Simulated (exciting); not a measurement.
# TiCo (Pm-3m) in exciting: single point with PBE

Aim: the single point of TiCo with PBE.

Program: exciting sodium. These are calculated values, not measurements. Logs are shortened: lines on timing, memory, paths and dates and some standing lists are left out, and cuts for length are marked.

## 1. The crystal as given

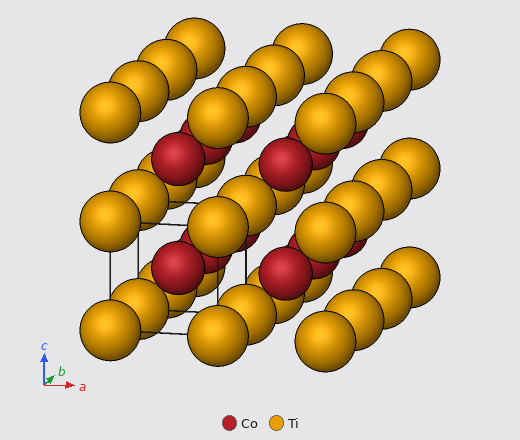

The structure, seen slightly off an axis (cobalt red, titanium amber).

The cell comes from a database or a generator and needn't be the stable form of this composition.

## 2. Single point, PBE, collinear spin, ferromagnetic start

Input file input.xml:

```xml
<input>
  <title>TiCo</title>
  <structure speciespath="./" tshift="false">
    <crystal scale="1">
      <basevect>5.642931948835 0.000000000000 0.000000000000</basevect>
      <basevect>0.000000000000 5.642931948835 0.000000000000</basevect>
      <basevect>0.000000000000 0.000000000000 5.642931948835</basevect>
    </crystal>
    <species speciesfile="Co.xml" rmt="2">
      <atom coord="0.500000000000 0.500000000000 0.500000000000" bfcmt="0 0 -8"/>
    </species>
    <species speciesfile="Ti.xml" rmt="2">
      <atom coord="0.000000000000 0.000000000000 0.000000000000" bfcmt="0 0 -8"/>
    </species>
  </structure>
  <groundstate do="fromscratch" ngridk="9 9 9" rgkmax="9" gmaxvr="14" lmaxapw="10" lmaxmat="10" lmaxvr="8" xctype="GGA_PBE" stype="Gaussian" swidth="0.00040424" nempty="28" ValenceRelativity="iora*" epsengy="1e-05" epspot="1e-05" maxscl="90" tforce="true" outputlevel="high">
    <spin reducebf="0.5"/>
  </groundstate>
</input>
```

Potentials or basis: all-electron LAPW+lo, shipped species files, valence relativity iora*.

Launch:

```sh
$ OMP_NUM_THREADS=1 exciting_smp
```

INFO.OUT:

```text
================================================================================
EXCITING SODIUM started
All units are atomic (Hartree, Bohr, etc.)
================================================================================

********************************************************************************
* Ground-state run starting from atomic densities                              *
********************************************************************************

++++++++++++++++++++++++++++++++++++++++++++++++++++++++++++++++++++++++++++++++
+ Starting initialization                                                      +
++++++++++++++++++++++++++++++++++++++++++++++++++++++++++++++++++++++++++++++++

 Lattice vectors (cartesian) :
      5.6429319488      0.0000000000      0.0000000000
      0.0000000000      5.6429319488      0.0000000000
      0.0000000000      0.0000000000      5.6429319488

 Reciprocal lattice vectors (cartesian) :
      1.1134611163      0.0000000000      0.0000000000
      0.0000000000      1.1134611163      0.0000000000
      0.0000000000      0.0000000000      1.1134611163

 Unit cell volume                           :     179.6860818340
 Brillouin zone volume                      :       1.3804642569

 Species :    1 (Co)
     parameters loaded from                 :    Co.xml
     name                                   :    cobalt
     nuclear charge                         :     -27.00000000
     electronic charge                      :      27.00000000
     atomic mass                            :  107428.65170000
     muffin-tin radius                      :       2.00000000
     # of radial points in muffin-tin       :     350

     atomic positions (lattice) :
       1 :   0.50000000  0.50000000  0.50000000

     magnetic fields (cartesian) :
       1 :   0.00000000  0.00000000 -8.00000000

 Species :    2 (Ti)
     parameters loaded from                 :    Ti.xml
     name                                   :    titanium
     nuclear charge                         :     -22.00000000
     electronic charge                      :      22.00000000
[... 576 lines left out ...]
 Fermi energy                               :         0.38830762
 Kinetic energy                             :      2276.03122400
 Coulomb energy                             :     -4421.42278003
 Exchange energy                            :       -99.64862382
 Correlation energy                         :        -2.23878987
 No external B-field energy in total energy
 Sum of eigenvalues                         :     -1298.03962336
 Effective potential energy                 :     -3574.07084736
 Coulomb potential energy                   :     -3441.87796608
 xc potential energy                        :      -132.16851419
 xc effective B-field energy                :        -0.02436709
 External B-field energy                    :         0.00000000
 Non-physical muffin-tin B-field energy     :        -0.00000000
[... 477 lines left out ...]
 RMS change in effective potential (target) :  0.137317E-07  ( 0.100000E-04)
 Absolute change in total energy   (target) :  0.152654E-05  ( 0.100000E-04)
 Charge distance                   (target) :  0.621026E-08  ( 0.100000E-04)
 Abs. change in max-nonIBS-force   (target) :   0.00000      ( 0.500000E-04)

++++++++++++++++++++++++++++++++++++++++++++++++++++++++++++++++++++++++++++++++
| Convergency criteria checked for the last 2 iterations                       +
| Convergence targets achieved. Performing final SCF iteration                 +
++++++++++++++++++++++++++++++++++++++++++++++++++++++++++++++++++++++++++++++++
 Total energy                               :     -2247.32577805
 _______________________________________________________________
 Fermi energy                               :         0.38813689
 Kinetic energy                             :      2276.00988127
 Coulomb energy                             :     -4421.44571122
 Exchange energy                            :       -99.65116629
 Correlation energy                         :        -2.23878181
 No external B-field energy in total energy
 Sum of eigenvalues                         :     -1298.04265061
 Effective potential energy                 :     -3574.05253189
 Coulomb potential energy                   :     -3441.85649686
 xc potential energy                        :      -132.17149061
 xc effective B-field energy                :        -0.02454442
 External B-field energy                    :         0.00000000
 Non-physical muffin-tin B-field energy     :        -0.00000000
 Hartree energy                             :       653.49436086
[... 18 lines left out ...]
 Moments :
     interstitial                           :        -0.06576418
     moment in muffin-tin spheres :
                  atom     1    Co          :         0.91745871
                  atom     2    Ti          :        -0.01638241
     total moment in muffin-tins            :         0.90107630
     total moment                           :         0.83531212

++++++++++++++++++++++++++++++++++++++++++++++++++++++++++++++++++++++++++++++++
+ Self-consistent loop stopped                                                 +
++++++++++++++++++++++++++++++++++++++++++++++++++++++++++++++++++++++++++++++++
 STATE.OUT is written

--------------------------------------------------------------------------------
- Writing atomic positions and forces                                          -
--------------------------------------------------------------------------------

 Atomic positions (lattice) :
 atom     1  Co  :     0.50000000    0.50000000    0.50000000
 atom     2  Ti  :     0.00000000    0.00000000    0.00000000

 Total atomic forces including IBS (cartesian) :
 atom     1  Co  :     0.00000000    0.00000000    0.00000000
 atom     2  Ti  :     0.00000000   -0.00000000    0.00000000

 Atomic force components including IBS (cartesian) :
 atom     1  Co  :     0.00000000    0.00000000    0.00000000   HF force
                 :    -0.00000000   -0.00000000    0.00000000   core correction
                 :    -0.00000000    0.00000000    0.00000000   IBS correction
 atom     2  Ti  :    -0.00000000    0.00000000    0.00000000   HF force
                 :     0.00000000    0.00000000    0.00000000   core correction
                 :     0.00000000    0.00000000    0.00000000   IBS correction

********************************************************************************
* Groundstate module stopped                                                   *
********************************************************************************

================================================================================
| EXCITING SODIUM stopped                                                      =
================================================================================
```

WARNINGS.OUT:

```text
Inversion symmetry is present. Consider using input%groundstate%solver%type = "inversionsymmetry"
```

It took 4.2 min on 1 thread of Arm Neoverse V1, shared host; peak memory 0.15 GiB.

Results:

| Property | Result |
| --- | --- |
| Free energy | -61152.8499 eV |
| Band gap on the k mesh | none (metal or under the smearing width) |
| Net moment | 0.84 μB per cell |
| Site moments | Co +0.92; Ti -0.02 μB |
| All electrons inside the program's atomic spheres | Co 25.27; Ti 19.51 (radii Co 2.0, Ti 2.0 bohr) |
